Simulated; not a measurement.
# Neighbours in SrTe, shell by shell

SrTe, cubic, space group Pm3̄m (No. 221); a = 3.965 Å. The picture shows the structure after relaxing cell and atoms with LDA.

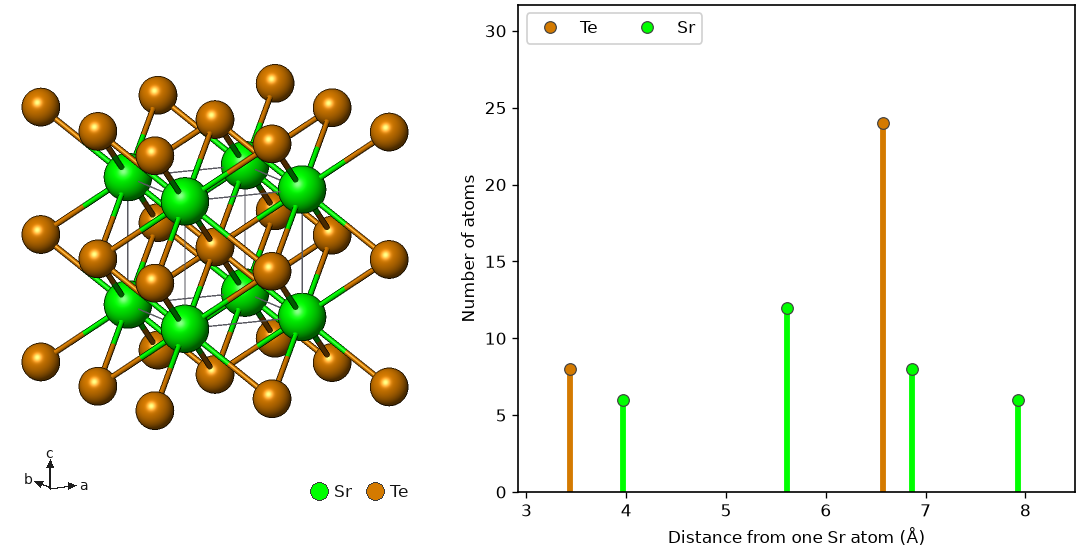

Counting outward from one Sr, the atoms come in shells: 8 Te at 3.43 Å, 6 Sr at 3.97 Å, 12 Sr at 5.61 Å and 24 Te at 6.58 Å. A pair distribution function has its peaks at these distances, each broadened by the atoms' motion. The nearest other Sr atoms lie 3.97 Å away, 1.15 times as far as the first shell.

| distance (Å) | element | atoms |
| --- | --- | --- |
| 3.434 | Te | 8 |
| 3.965 | Sr | 6 |
| 5.607 | Sr | 12 |
| 6.575 | Te | 24 |
| 6.868 | Sr | 8 |
| 7.930 | Sr | 6 |

This is not the usual form of SrTe, which has the space group Fm3̄m.

The run (cell relaxation, LDA, SrTe, 2 atoms, k-mesh 12×12×12, cutoff 420 eV) took 5.6 s on 4 threads of Arm Neoverse V1, shared host.
